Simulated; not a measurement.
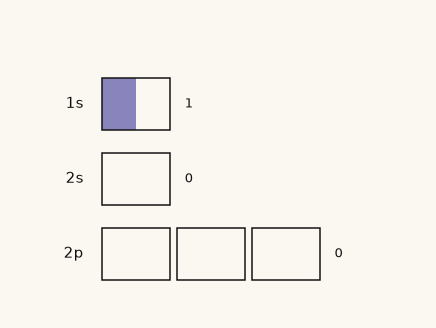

**Figure 1.** The outer shells as the input fills them: a box for each of the 2l + 1 orbitals, shaded by the share of the shell that is filled, with the electron count at the right.

# Run report: Li²⁺, atomic calculation

- system: the lithium ion Li²⁺ in the configuration 1s1 (high spin).
- method: non-relativistic Kohn-Sham, BP86, spin-polarised, spherical densities, point nucleus (the in-house radial solver)

## Input file
```
Z 3
configuration 1s1 2s0 2p0
relativity non-relativistic
functional b88,p86
spin polarised
nucleus point
```

Energies in input and log are in hartree, lengths in bohr.

Hardware: 1 thread of Arm Neoverse N1, 77 GiB of memory available, shared host.

Launched within a batch (the task file carries these settings):
```bash
python <driver script> task.json out
```

## Output
```
1s      1   1.0000          -3.80891770
2s      1   0.0000          -0.70643691
2p      1   0.0000          -0.64846258
Etot -4.487937026103426
Ekin 4.48901226436865
Encl -8.988577629994772
Eh 0.9330285756912566
Exc -0.9214002361685605
err 4.068542922055045e-10
it 12
```

## Orbitals

| orbital | occupation | energy (eV) | ⟨r⟩ (bohr) | outer maximum (bohr) |
| --- | --- | --- | --- | --- |
| 1s up | 1 | −103.646 | 0.5035 | 0.332 |

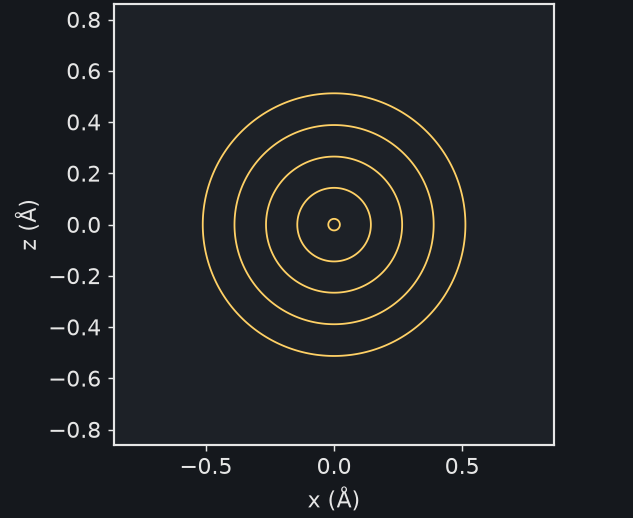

**Figure 2.** The 1s orbital of up spin. The radial function comes from the spherical calculation and is multiplied by a real spherical harmonic; the overall sign is chosen so that the largest lobe of P(r) is positive. In the xz plane through the nucleus, contours of ψ are drawn, solid for positive and dashed for negative values, each about twice the one before. (1 bohr = 0.529 Å.) It has no angular node and no radial node. The maximum of P² lies at 0.332 bohr, ⟨r⟩ = 0.503 bohr, 90 % of the charge lies within 0.895 bohr, and the eigenvalue is −103.6 eV, with 1 electron in the shell for this spin.

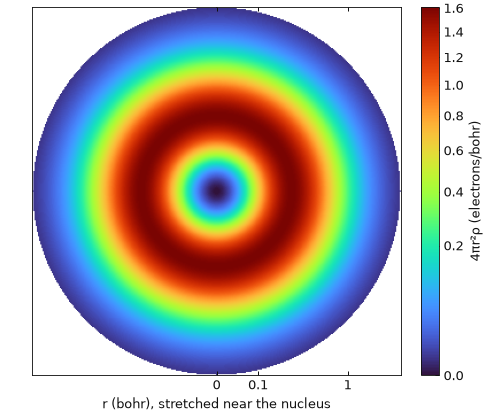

**Figure 3.** The radial density 4πr²ρ as a disc about the nucleus, with the radius drawn as r to the power 0.5. There is one bright ring, at r = 0.332 bohr.

## Key numbers

| quantity | value |
| --- | --- |
| outcome | converged |
| total energy | −4.487937 hartree |
| kinetic energy | 4.489012 hartree |
| electron–nucleus energy | −8.988578 hartree |
| Hartree energy | 0.933029 hartree |
| exchange–correlation energy | −0.921400 hartree |
| radius at density 0.001 e/bohr³ | 1.53 bohr |
| SCF iterations | 12 |

Timing: the run behind this took 0.05 s (wall time) on one thread of Arm Neoverse N1. The machine was shared with other jobs.
